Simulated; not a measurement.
# CClFI radical: one molecule under many settings

Aim: run CClFI radical under a spread of inputs, and see what each costs and gives.

Computed with an electronic-structure code, Gaussian basis. Level: the settings change from run to run.

## 1. The geometry

An earlier PBE0-D4 in a triple-zeta def2 set relaxation fixed the geometry. I takes a core potential in def2 sets; no spin-orbit term is included.

SMILES `F[C](Cl)I`, 4 atoms, charge 0, spin multiplicity 2.

Atoms are counted from 1 here; the program's logs count them from 0.

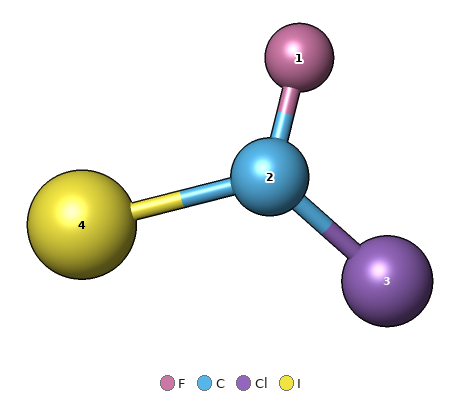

The structure; fluorine pink, carbon blue, chlorine purple, iodine yellow; atoms are numbered from 1 in the order of the file.

## 2. r2SCAN0/def2-SVPD

Set apart from the defaults: high accuracy, the search for lower states set to off.

in.yaml

```yaml
crystal:
  periodic: [false, false, false]
  atoms:
    - {symbol: F, position_ang: [1.323474, 0.023191, 0.502691]}
    - {symbol: C, position_ang: [0.019388, 0.066030, 0.298125]}
    - {symbol: Cl, position_ang: [-0.728936, -1.459963, 0.453465]}
    - {symbol: I, position_ang: [-0.558425, 1.310441, -1.274582]}
basis:
  gaussian: {orbitals: def2-SVPD}
magnetization: {spin_polarized: true, initial_magnetization: 1}
hamiltonian: {xc: {name: r2SCAN0}}
accuracy: high
scf: {lower_state_search: off}
```

Started as:

```
$ dft run in.yaml --threads 4 --pin off --events-out ev --progress --plain --max-ram 10444MiB
```

The log of the run:

```text
Functional definition: r2SCAN0
  name "r2SCAN0"
  cite "Bursch, Neugebauer, Ehlert & Grimme, J. Chem. Phys. 156, 134105 (2022) doi:10.1063/5.0086040"
  cite "Furness, Kaplan, Ning, Perdew & Sun, J. Phys. Chem. Lett. 11, 8208 (2020) doi:10.1021/acs.jpclett.0c02405"
  cite "Furness, Kaplan, Ning, Perdew & Sun, J. Phys. Chem. Lett. 11, 9248 (2020) doi:10.1021/acs.jpclett.0c03077"
  parent r2scan
  parameter a = 0.25
  parameter k0 = 0.174
  parameter k1 = 0.065
  parameter a1 = 4.9479
  exchange = (1 - a)*r2scan_x(k0 = k0, k1 = k1, a1 = a1) + a*exact_x
  correlation = r2scan_c
these checks for a lower state are left out or cut short: stability, starts, cluster_reference, orbital_swaps, neighbouring_geometries, increment
2180 factors; integrals over basis functions are off by at most 4.1e-9 eV
mean field evaluation 1: about -24367.2721 eV, gradient 1.4e1 eV
mean field evaluation 2: about -24366.9823 eV, gradient 1.8e1 eV
mean field evaluation 4: about -24368.0526 eV, gradient 7.0e-1 eV
mean field evaluation 8: about -24368.1954 eV, gradient 2.4e-1 eV
mean field evaluation 16: about -24368.1961 eV, gradient 1.5e-3 eV
mean field evaluation 32: about -24368.1961 eV, gradient 4.2e-8 eV
mean field -24368.19608635 eV, -895.5146888168 hartree, gradient 4.2e-8 eV, S^2 0.758486; 0 other end points of the search recorded, 0 dependent functions left out
reference -24368.19609663 eV, -895.5146891945 hartree; 29, 28 occupied and 76, 77 virtual orbitals, 2180 factors
Total energy: -24368.19609663 eV, -895.5146891945 hartree
Checks for a lower state left out: stability, starts, cluster_reference, orbital_swaps, neighbouring_geometries, increment
```

Wall time 7 s (4 threads of Intel Xeon at 2.80GHz, shared host); peak memory 0.49 GiB.

⟨S²⟩ 0.758.

## 3. r2SCAN/def2-SVP

Set apart from the defaults: D3(BJ) with three-body dispersion.

in.yaml: that of step 2 with these lines changed.

```diff
@@ -8,6 +8,5 @@
 basis:
-  gaussian: {orbitals: def2-SVPD}
+  gaussian: {orbitals: def2-SVP}
 magnetization: {spin_polarized: true, initial_magnetization: 1}
-hamiltonian: {xc: {name: r2SCAN0}}
-accuracy: high
-scf: {lower_state_search: off}
+hamiltonian: {xc: {name: r2SCAN}, dispersion: d3bjatm}
+output: {forces: true}
```

Launched as before.

The log of the run:

```text
Functional definition: r2SCAN
  name "r2SCAN"
  cite "Furness, Kaplan, Ning, Perdew & Sun, J. Phys. Chem. Lett. 11, 8208 (2020) doi:10.1021/acs.jpclett.0c02405"
  cite "Furness, Kaplan, Ning, Perdew & Sun, J. Phys. Chem. Lett. 11, 9248 (2020) doi:10.1021/acs.jpclett.0c03077"
  parent r2scan
  parameter k0 = 0.174
  parameter k1 = 0.065
  parameter a1 = 4.9479
  exchange = r2scan_x(k0 = k0, k1 = k1, a1 = a1)
  correlation = r2scan_c
817 factors; their error is unknown
mean field evaluation 1: about -24368.0771 eV, gradient 1.5e1 eV
mean field evaluation 2: about -24365.7932 eV, gradient 2.7e1 eV
mean field evaluation 4: about -24369.0992 eV, gradient 8.6e-1 eV
mean field evaluation 8: about -24369.0707 eV, gradient 1.1e-1 eV
mean field evaluation 16: about -24369.0707 eV, gradient 8.6e-5 eV
mean field -24369.07074680 eV, -895.5468319954 hartree, gradient 8.6e-5 eV, S^2 0.755415; 0 other end points of the search recorded, 0 dependent functions left out
the calculation of the forces begins
reference -24369.07075285 eV, -895.5468322179 hartree; 29, 28 occupied and 43, 44 virtual orbitals, 817 factors
Total energy: -24369.09741618 eV, -895.5478120770 hartree
Atom 0 at     1.323474     0.023191     0.502691 Å, force     0.184794     0.017603     0.013840 eV/Å
Atom 1 at     0.019388     0.066030     0.298125 Å, force     0.201686     0.099106     0.375384 eV/Å
Atom 2 at    -0.728936    -1.459963     0.453465 Å, force    -0.238271    -0.474227     0.053202 eV/Å
Atom 3 at    -0.558425     1.310441    -1.274582 Å, force    -0.148208     0.357518    -0.442426 eV/Å
Dipole moment:    -0.074238     0.010793    -0.087529 e Å
```

Run time: 1.6 s. Hardware: 4 threads of Intel Xeon at 2.80GHz, shared host.

Largest force 0.588 eV/Å, dipole 0.55 D, ⟨S²⟩ 0.755.

## 4. r2SCAN50/def2-TZVPD

This run has atoms shaken by 0.03 Å, a grid of angular degree 23, relativity set to none, high accuracy.

in.yaml

```yaml
crystal:
  periodic: [false, false, false]
  atoms:
    - {symbol: F, position_ang: [1.350165, 0.095493, 0.517343]}
    - {symbol: C, position_ang: [0.039682, 0.118206, 0.268785]}
    - {symbol: Cl, position_ang: [-0.700716, -1.440624, 0.448101]}
    - {symbol: I, position_ang: [-0.589375, 1.274352, -1.281889]}
basis:
  gaussian: {orbitals: def2-TZVPD, final_grid: {core_spheres: 8, valence_spheres: 7, degree: 23}}
magnetization: {spin_polarized: true, initial_magnetization: 1}
hamiltonian: {xc: {name: r2SCAN50}, pseudopotentials: {relativity: none}}
accuracy: high
```

Launched as before.

The log of the run:

```text
Functional definition: r2SCAN50
  name "r2SCAN50"
  cite "Bursch, Neugebauer, Ehlert & Grimme, J. Chem. Phys. 156, 134105 (2022) doi:10.1063/5.0086040"
  cite "Furness, Kaplan, Ning, Perdew & Sun, J. Phys. Chem. Lett. 11, 8208 (2020) doi:10.1021/acs.jpclett.0c02405"
  cite "Furness, Kaplan, Ning, Perdew & Sun, J. Phys. Chem. Lett. 11, 9248 (2020) doi:10.1021/acs.jpclett.0c03077"
  parent r2scan
  parameter a = 0.5
  parameter k0 = 0.174
  parameter k1 = 0.065
  parameter a1 = 4.9479
  exchange = (1 - a)*r2scan_x(k0 = k0, k1 = k1, a1 = a1) + a*exact_x
  correlation = r2scan_c
2957 factors; integrals over basis functions are off by at most 3.8e-9 eV
mean field evaluation 1: about -24374.5204 eV, gradient 1.5e1 eV
mean field evaluation 2: about -24374.7911 eV, gradient 1.6e1 eV
mean field evaluation 4: about -24375.5727 eV, gradient 1.2e0 eV
mean field evaluation 8: about -24375.6703 eV, gradient 1.8e-1 eV
mean field evaluation 16: about -24375.6711 eV, gradient 2.1e-3 eV
mean field evaluation 32: about -24375.6711 eV, gradient 2.4e-7 eV
mean field -24375.67109361 eV, -895.7893902670 hartree, gradient 5.2e-8 eV, S^2 0.761943; 0 other end points of the search recorded, 0 dependent functions left out
reference -24375.67109687 eV, -895.7893903866 hartree; 29, 28 occupied and 153, 154 virtual orbitals, 2957 factors
Total energy: -24375.67109687 eV, -895.7893903866 hartree
```

Wall time 9 s (4 threads of Intel Xeon at 2.80GHz, shared host); peak memory 1.1 GiB.

⟨S²⟩ 0.762.

## 5. B2GP-PLYP/def2-SVP

Options: charge -1, multiplicity 1, the search for lower states set to full.

in.yaml

```yaml
crystal:
  periodic: [false, false, false]
  atoms:
    - {symbol: F, position_ang: [1.323474, 0.023191, 0.502691]}
    - {symbol: C, position_ang: [0.019388, 0.066030, 0.298125]}
    - {symbol: Cl, position_ang: [-0.728936, -1.459963, 0.453465]}
    - {symbol: I, position_ang: [-0.558425, 1.310441, -1.274582]}
basis:
  gaussian: {orbitals: def2-SVP}
total_charge: -1
hamiltonian: {xc: {name: B2GP-PLYP}}
scf: {lower_state_search: full}
output: {forces: true}
```

Same command.

The log of the run:

```text
Functional definition: B2GP-PLYP
  name "B2GP-PLYP"
  cite "Karton, Tarnopolsky, Lamère, Schatz & Martin, J. Phys. Chem. A 112, 12868 (2008) doi:10.1021/jp801805p"
  cite "Becke, Phys. Rev. A 38, 3098 (1988) doi:10.1103/PhysRevA.38.3098"
  cite "Lee, Yang & Parr, Phys. Rev. B 37, 785 (1988) doi:10.1103/PhysRevB.37.785"
  parameter a = 0.65
  parameter c = 0.36
  exchange = (1 - a)*b88_x + a*exact_x
  correlation = (1 - c)*lyp_c + c*(mp2_os + mp2_ss)
772 factors; integrals over basis functions are off by at most 1.3e-3 eV
mean field evaluation 1: about -24340.3494 eV, gradient 2.6e1 eV
mean field evaluation 2: about -24340.6462 eV, gradient 2.6e1 eV
mean field evaluation 4: about -24342.5894 eV, gradient 2.7e0 eV
mean field evaluation 8: about -24342.6851 eV, gradient 9.3e-1 eV
mean field evaluation 16: about -24342.7058 eV, gradient 4.8e-3 eV
mean field -24342.70575778 eV, -894.5779365197 hartree, gradient 1.0e-5 eV, S^2 0.000000; 0 other end points of the search recorded, 0 dependent functions left out
11 core orbitals not correlated: weight in the atoms' cores, before any rotation towards them, 1.000 or more for the frozen orbitals, at most 0.000 for the correlated occupied ones
reference -24342.70584804 eV, -894.5779398367 hartree; 18, 18 occupied and 43, 43 virtual orbitals, 772 factors
second order -17.80151602 eV of doubles, -0.00000000 eV of singles
the calculation of the forces begins
Total energy: -24349.11439380 eV, -894.8134495498 hartree
Atom 0 at     1.323474     0.023191     0.502691 Å, force     2.931234    -0.933631    -0.800604 eV/Å
Atom 1 at     0.019388     0.066030     0.298125 Å, force    -2.201747     2.734786     4.003836 eV/Å
Atom 2 at    -0.728936    -1.459963     0.453465 Å, force    -0.468776    -2.593096    -0.762542 eV/Å
Atom 3 at    -0.558425     1.310441    -1.274582 Å, force    -0.260711     0.791941    -2.440691 eV/Å
Dipole moment:    -0.100654     0.177980    -0.498565 e Å
```

It took 2 s on 4 threads of Intel Xeon at 2.80GHz, shared host.

Largest force 5.325 eV/Å.

## 6. PBE-QIDH/STO-3G

Options: charge +1, multiplicity 1, unrestricted orbitals.

in.yaml: that of step 5 with these lines changed.

```diff
@@ -8,6 +8,6 @@
 basis:
-  gaussian: {orbitals: def2-SVP}
-total_charge: -1
-hamiltonian: {xc: {name: B2GP-PLYP}}
-scf: {lower_state_search: full}
+  gaussian: {orbitals: STO-3G}
+total_charge: 1
+magnetization: {spin_polarized: true, initial_magnetization: 0}
+hamiltonian: {xc: {name: PBE-QIDH}}
 output: {forces: true}
```

Same command.

The log of the run:

```text
Functional definition: PBE-QIDH
  name "PBE-QIDH"
  cite "Brémond, Sancho-García, Pérez-Jiménez & Adamo, J. Chem. Phys. 141, 031101 (2014) doi:10.1063/1.4890314"
  cite "Perdew, Burke & Ernzerhof, Phys. Rev. Lett. 77, 3865 (1996) doi:10.1103/PhysRevLett.77.3865"
  parameter a = 3^(-1/3)
  parameter c = 1/3
  exchange = (1 - a)*pbe_x + a*exact_x
  correlation = (1 - c)*pbe_c + c*(mp2_os + mp2_ss)
530 factors; integrals over basis functions are off by at most 2.0e-5 eV
mean field evaluation 1: about -202517.8599 eV, gradient 2.9e1 eV
mean field evaluation 2: about -202517.9042 eV, gradient 2.9e1 eV
mean field evaluation 4: about -202523.5562 eV, gradient 1.4e0 eV
mean field evaluation 8: about -202523.5803 eV, gradient 6.0e-2 eV
mean field evaluation 16: about -202523.5804 eV, gradient 7.9e-6 eV
mean field -202523.58043486 eV, -7442.6043055677 hartree, gradient 7.9e-6 eV, S^2 0.000000; 2 other end points of the search recorded, 0 dependent functions left out
25 core orbitals not correlated: weight in the atoms' cores, before any rotation towards them, 1.000 or more for the frozen orbitals, at most 0.000 for the correlated occupied ones
reference -202523.58043926 eV, -7442.6043057294 hartree; 17, 17 occupied and 4, 4 virtual orbitals, 530 factors
second order -4.63349531 eV of doubles, -0.00000000 eV of singles
the calculation of the forces begins
Total energy: -202525.12493769 eV, -7442.6610650000 hartree
Atom 0 at     1.323474     0.023191     0.502691 Å, force    -0.139554     0.487999     1.362264 eV/Å
Atom 1 at     0.019388     0.066030     0.298125 Å, force     1.769630     0.826586    -3.670809 eV/Å
Atom 2 at    -0.728936    -1.459963     0.453465 Å, force    -1.332491    -1.601418     1.232487 eV/Å
Atom 3 at    -0.558425     1.310441    -1.274582 Å, force    -0.297585     0.286834     1.076058 eV/Å
Dipole moment:     0.226859    -0.127079     0.332637 e Å
```

It took 1.8 s on 4 threads of Intel Xeon at 2.80GHz, shared host.

Largest force 4.158 eV/Å, ⟨S²⟩ 0.000.

## 7. B97/def2-mTZVPP

in.yaml: that of step 6 with these lines changed.

```diff
@@ -8,6 +8,5 @@
 basis:
-  gaussian: {orbitals: STO-3G}
-total_charge: 1
-magnetization: {spin_polarized: true, initial_magnetization: 0}
-hamiltonian: {xc: {name: PBE-QIDH}}
+  gaussian: {orbitals: def2-mTZVPP}
+magnetization: {spin_polarized: true, initial_magnetization: 1}
+hamiltonian: {xc: {name: B97}}
 output: {forces: true}
```

Same command.

The log of the run:

```text
Functional definition: B97
  name "B97"
  cite "Becke, J. Chem. Phys. 107, 8554 (1997) doi:10.1063/1.475007"
  parameter cx = 0.1943
  parameter cx0 = 0.8094
  parameter cx1 = 0.5073
  parameter cx2 = 0.7481
  parameter css0 = 0.1737
  parameter css1 = 2.3487
  parameter css2 = -2.4868
  parameter cos0 = 0.9454
  parameter cos1 = 0.7471
  parameter cos2 = -4.5961
  exchange = spin_sum(e_x_unif_s*poly(b97_u_x, cx0, cx1, cx2)) + cx*exact_x
  correlation = spin_sum(e_c_pw_same_spin*poly(b97_u_same, css0, css1, css2))
      + integral(e_c_pw_opposite_spin*poly(b97_u_opposite, cos0, cos1, cos2))
959 factors; integrals over basis functions are off by at most 9.7e-4 eV
mean field evaluation 1: about -24371.5681 eV, gradient 1.7e1 eV
mean field evaluation 2: about -24369.5815 eV, gradient 2.9e1 eV
mean field evaluation 4: about -24372.7380 eV, gradient 9.7e-1 eV
mean field evaluation 8: about -24372.8072 eV, gradient 2.6e-1 eV
mean field evaluation 16: about -24372.8077 eV, gradient 9.8e-4 eV
mean field -24372.80772553 eV, -895.6841634306 hartree, gradient 8.0e-6 eV, S^2 0.754418; 0 other end points of the search recorded, 0 dependent functions left out
the calculation of the forces begins
reference -24372.80774452 eV, -895.6841641285 hartree; 29, 28 occupied and 77, 78 virtual orbitals, 959 factors
Total energy: -24372.80774452 eV, -895.6841641285 hartree
Atom 0 at     1.323474     0.023191     0.502691 Å, force     0.473319    -0.023324     0.063353 eV/Å
Atom 1 at     0.019388     0.066030     0.298125 Å, force     0.014051     0.453208     0.261070 eV/Å
Atom 2 at    -0.728936    -1.459963     0.453465 Å, force    -0.352582    -0.774449     0.094045 eV/Å
Atom 3 at    -0.558425     1.310441    -1.274582 Å, force    -0.134788     0.344564    -0.418468 eV/Å
Dipole moment:    -0.086193     0.023304    -0.098149 e Å
```

It took 4 s on 4 threads of Intel Xeon at 2.80GHz, shared host; peak memory 0.38 GiB.

Largest force 0.856 eV/Å, dipole 0.64 D, ⟨S²⟩ 0.754.

## 8. RPBE/def2-TZVPD

This run has D3(BJ) dispersion, high accuracy.

in.yaml: that of step 7 with these lines changed.

```diff
@@ -8,5 +8,6 @@
 basis:
-  gaussian: {orbitals: def2-mTZVPP}
+  gaussian: {orbitals: def2-TZVPD}
 magnetization: {spin_polarized: true, initial_magnetization: 1}
-hamiltonian: {xc: {name: B97}}
+hamiltonian: {xc: {name: RPBE}, dispersion: d3bj}
+accuracy: high
 output: {forces: true}
```

Same command.

The log of the run:

```text
Functional definition: RPBE
  name "RPBE"
  cite "Hammer, Hansen & Nørskov, Phys. Rev. B 59, 7413 (1999) doi:10.1103/PhysRevB.59.7413"
  cite "Perdew, Burke & Ernzerhof, Phys. Rev. Lett. 77, 3865 (1996) doi:10.1103/PhysRevLett.77.3865"
  parameter kappa = 0.804
  parameter beta = 0.06672455060314922
  exchange = rpbe_x(kappa = kappa, mu = beta*pi^2/3)
  correlation = pbe_c(beta = beta)
2954 factors; integrals over basis functions are off by at most 3.8e-9 eV
mean field evaluation 1: about -24374.7080 eV, gradient 2.6e1 eV
mean field evaluation 2: about -24357.5589 eV, gradient 6.3e1 eV
mean field evaluation 4: about -24377.7858 eV, gradient 3.4e0 eV
mean field evaluation 8: about -24377.8263 eV, gradient 4.6e-1 eV
mean field evaluation 16: about -24377.8271 eV, gradient 4.1e-4 eV
mean field -24377.82713214 eV, -895.8686232215 hartree, gradient 8.9e-8 eV, S^2 0.753296; 0 other end points of the search recorded, 0 dependent functions left out
the calculation of the forces begins
reference -24377.82713747 eV, -895.8686234172 hartree; 29, 28 occupied and 153, 154 virtual orbitals, 2954 factors
Total energy: -24378.53769947 eV, -895.8947360891 hartree
Atom 0 at     1.323474     0.023191     0.502691 Å, force     1.065764    -0.012532     0.151015 eV/Å
Atom 1 at     0.019388     0.066030     0.298125 Å, force    -0.674563     0.298041     0.129567 eV/Å
Atom 2 at    -0.728936    -1.459963     0.453465 Å, force    -0.271265    -0.412956    -0.031937 eV/Å
Atom 3 at    -0.558425     1.310441    -1.274582 Å, force    -0.119937     0.127447    -0.248644 eV/Å
Dipole moment:    -0.068561     0.021039    -0.078070 e Å
```

Run time: 10 s. Hardware: 4 threads of Intel Xeon at 2.80GHz, shared host; peak memory 0.82 GiB.

Largest force 1.076 eV/Å, dipole 0.51 D, ⟨S²⟩ 0.753.

## 9. wB97X/ANO-RCC-VTZP

Set apart from the defaults: atoms shaken by 0.03 Å, a grid of angular degree 47.

in.yaml

```yaml
crystal:
  periodic: [false, false, false]
  atoms:
    - {symbol: F, position_ang: [1.339211, 0.047555, 0.536013]}
    - {symbol: C, position_ang: [0.015520, 0.053906, 0.304773]}
    - {symbol: Cl, position_ang: [-0.784668, -1.429763, 0.475013]}
    - {symbol: I, position_ang: [-0.534811, 1.350958, -1.313715]}
basis:
  gaussian: {orbitals: ANO-RCC-VTZP, final_grid: {core_spheres: 20, valence_spheres: 16, degree: 47}}
magnetization: {spin_polarized: true, initial_magnetization: 1}
hamiltonian: {xc: {name: wB97X}}
```

Same command.

The log of the run:

```text
Functional definition: wB97X
  name "wB97X"
  cite "Chai & Head-Gordon, J. Chem. Phys. 128, 084106 (2008) doi:10.1063/1.2834918"
  cite "Becke, J. Chem. Phys. 107, 8554 (1997) doi:10.1063/1.475007"
  parameter omega = 0.3/bohr
  parameter cx = 0.157706
  parameter cx1 = 0.726479
  parameter cx2 = 1.04760
  parameter cx3 = -5.70635
  parameter cx4 = 13.2794
  parameter css1 = -4.33879
  parameter css2 = 18.2308
  parameter css3 = -31.7430
  parameter css4 = 17.2901
  parameter cos1 = 2.37031
  parameter cos2 = -11.3995
  parameter cos3 = 6.58405
  parameter cos4 = -3.78132
  # The coefficients of nought are those of the uniform gas.
  exchange = spin_sum(e_x_unif_sr(omega)*poly(b97_u_x, 1 - cx, cx1, cx2, cx3, cx4)) + cx*exact_x_sr(omega)
      + exact_x_lr(omega)
  correlation = spin_sum(e_c_pw_same_spin*poly(b97_u_same, 1, css1, css2, css3, css4))
      + integral(e_c_pw_opposite_spin*poly(b97_u_opposite, 1, cos1, cos2, cos3, cos4))
1166 factors; integrals over basis functions are off by at most 9.6e-4 eV
231 factors; integrals over basis functions are off by at most 1.2e-5 eV
mean field evaluation 1: about -209949.1844 eV, gradient 1.9e1 eV
mean field evaluation 2: about -209948.9707 eV, gradient 2.4e1 eV
mean field evaluation 4: about -209950.7415 eV, gradient 1.1e0 eV
mean field evaluation 8: about -209950.8092 eV, gradient 2.2e-1 eV
mean field evaluation 16: about -209950.8107 eV, gradient 1.3e-3 eV
mean field -209950.81073057 eV, -7715.5499845777 hartree, gradient 7.6e-5 eV, S^2 0.757570; 0 other end points of the search recorded, 0 dependent functions left out
reference -209950.81068843 eV, -7715.5499830289 hartree; 43, 42 occupied and 119, 120 virtual orbitals, 1166 factors
Total energy: -209950.81068843 eV, -7715.5499830289 hartree
Relativity: scalar
```

It took 14 s on 4 threads of Intel Xeon at 2.80GHz, shared host; peak memory 0.83 GiB.

⟨S²⟩ 0.758.

## 10. The runs in one table

```
              level  charge  multiplicity  geometry  functions  energy (eV)   time
  r2SCAN0/def2-SVPD       0             2   relaxed        105   -24368.196    7 s
    r2SCAN/def2-SVP       0             2   relaxed         72   -24369.097  1.6 s
r2SCAN50/def2-TZVPD       0             2    shaken        182   -24375.671    9 s
 B2GP-PLYP/def2-SVP      -1             1   relaxed         72   -24349.114    2 s
    PBE-QIDH/STO-3G       1             1   relaxed         46  -202525.125  1.8 s
    B97/def2-mTZVPP       0             2   relaxed        106   -24372.808    4 s
    RPBE/def2-TZVPD       0             2   relaxed        182   -24378.538   10 s
 wB97X/ANO-RCC-VTZP       0             2    shaken        162  -209950.811   14 s
```

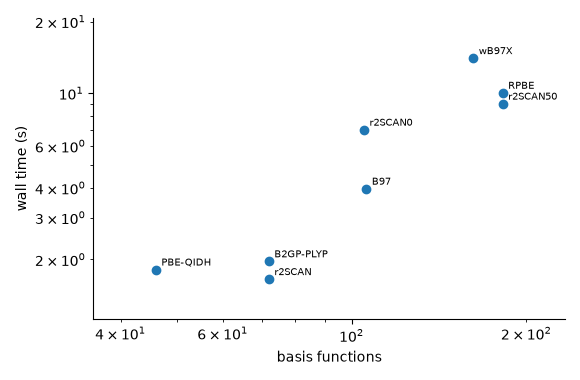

Wall time against the number of basis functions (shared host).

## 11. Summary of results

```
                                         quantity                     value
                                             runs                         8
                                         quickest    r2SCAN/def2-SVP, 1.6 s
                                          slowest  wB97X/ANO-RCC-VTZP, 14 s
spread of total energies, same state and geometry                   10.3 eV
                  dipole, same state and geometry            0.51 to 0.64 D
```

What this shows: wB97X/ANO-RCC-VTZP took 8 times as long as r2SCAN/def2-SVP. The jobs differ in tasks and options as well as level. The totals spread over 10 eV; they can't be compared across methods or bases. At the PBE0-D4/def2-TZVP geometry and in the same state, runs without warnings or point charges leave forces up to 1.08 eV/Å (RPBE/def2-TZVPD). At that geometry and state the dipole changes by 25 % between the lowest and highest value.
